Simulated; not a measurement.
Input of the run:

```
crystal:
  lattice:
    - [6.8651408927, 0.0, 0.0]
    - [0.0, 6.8651408927, 0.0]
    - [0.0, 0.0, 6.8651408927]
  atoms:
    - { symbol: Sr, position: [0.0, 0.25, 0.5] }
    - { symbol: Sr, position: [0.0, 0.75, 0.5] }
    - { symbol: Sr, position: [0.25, 0.5, 0.0] }
    - { symbol: Sr, position: [0.75, 0.5, 0.0] }
    - { symbol: Sr, position: [0.5, 0.0, 0.25] }
    - { symbol: Sr, position: [0.5, 0.0, 0.75] }
    - { symbol: Mo, position: [0.5, 0.5, 0.5], spin: 4.16 }
    - { symbol: Mo, position: [0.0, 0.0, 0.0], spin: 4.16 }
basis:
  ecutwfc: 420
kpoints:
  mp_grid: { grid: [6, 6, 6] }
  band_path:
    path:
      - [[0.0, 0.0, 0.0], [0.0, 0.5, 0.0], [0.5, 0.5, 0.0], [0.0, 0.0, 0.0], [0.5, 0.5, 0.5], [0.0, 0.5, 0.0]]
      - [[0.5, 0.5, 0.5], [0.5, 0.5, 0.0]]
    npoints: 14
hamiltonian:
  xc: pbe
scf:
  occupations: { method: gaussian, width: 0.1 }
  n_extra_bands: 20
output:
  forces: true
  stress: true
  eigenvalues: true
  populations: true
  dos: { projected: true, de: 0.02, nscf_kmesh: { grid: [8, 8, 8] } }
  bader: true
  write_density: true
  write_potential: true
  elf: true
  volumetric_format: npy
magnetization:
  spin_polarized: true
checkpoint:
  read: start.run
  write: ck
  compress: false
  write_wavefunctions: false
  write_every: 100000
```

Run as:
```bash
dft run input.yaml --threads 1 --pin off --max-ram 2048MiB --backend cpu --events-out ev --progress --plain --runs-dir out
```

Predict the main features of the band structure. The path is Γ–X–M–Γ–R–X|R–M.

A metal: bands cross the Fermi level along this path. Bands cross the Fermi level on every line of the path. At M the nearest levels lie 0.37 eV below and 0.17 eV above the Fermi level.

The structure is an invented one, so it need not be a known or stable phase.

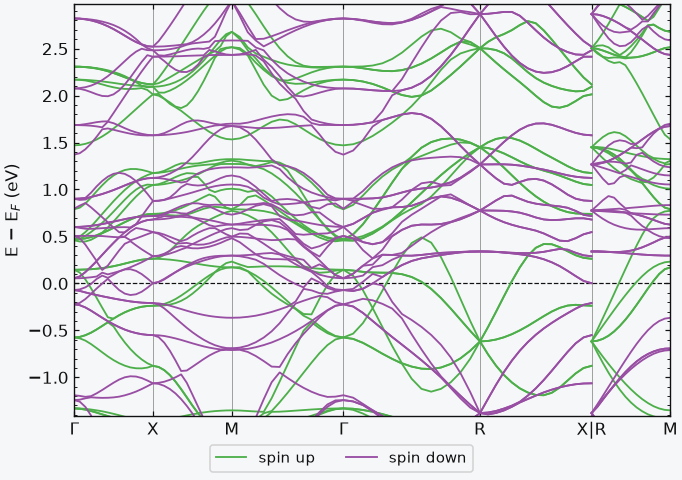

Band structure. Energies are counted from the Fermi level.

The calculation behind this (8 atoms in its input, 3 SCF iterations) took 3.7 min of wall time on one thread of Arm Neoverse V2, with a peak memory of 1.6 GiB. The host was shared, so the time is rough. The program was a development build.
